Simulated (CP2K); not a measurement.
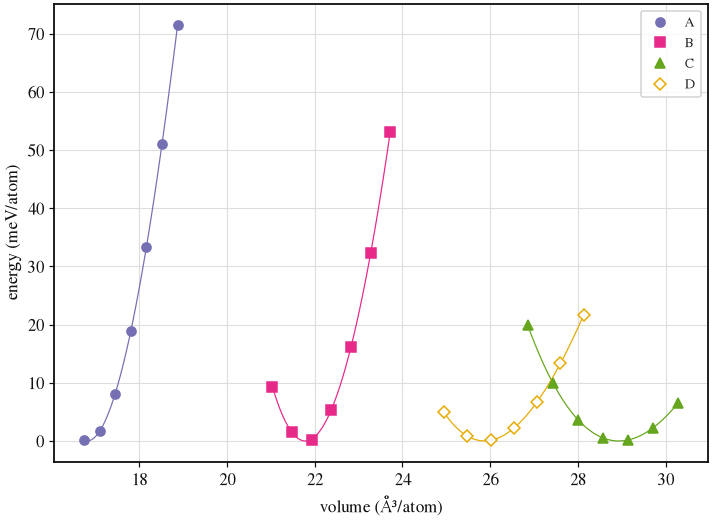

Plotted: energy against volume, with one curve for each element, for Ag, Hf, In and Tl (all in space group P6_3/mmc (No. 194)). The labels are replaced by letters.

How it was computed, with CP2K 2026.2: DFT in Gaussian orbitals with a plane-wave density, no spin polarisation; energies at scaled volumes of the given cell, shape and fractions fixed, counted from the fit's minimum, third-order Birch-Murnaghan fit. Level: PBEsol.

- occupations: Fermi–Dirac
- smearing width: 0.05 eV
- potentials: GTH PBE with UZH TZVP basis
- density cutoff: 6123 eV

Q: Which letter stands for which compound?

A: A: Ag; B: Hf; C: Tl; D: In.

Limits of the calculation: spin-orbit coupling left out, heavy elements (Tl); shape and atomic fractions are frozen while scaling, which makes layered, chain and framework solids too stiff.

Time and hardware: 4 timed runs behind this (PBEsol equation of state; inputs of 2 atoms) took 6.4 to 10 min of wall time each, on one thread of Arm Neoverse V2. The hosts were shared, so the times are rough.
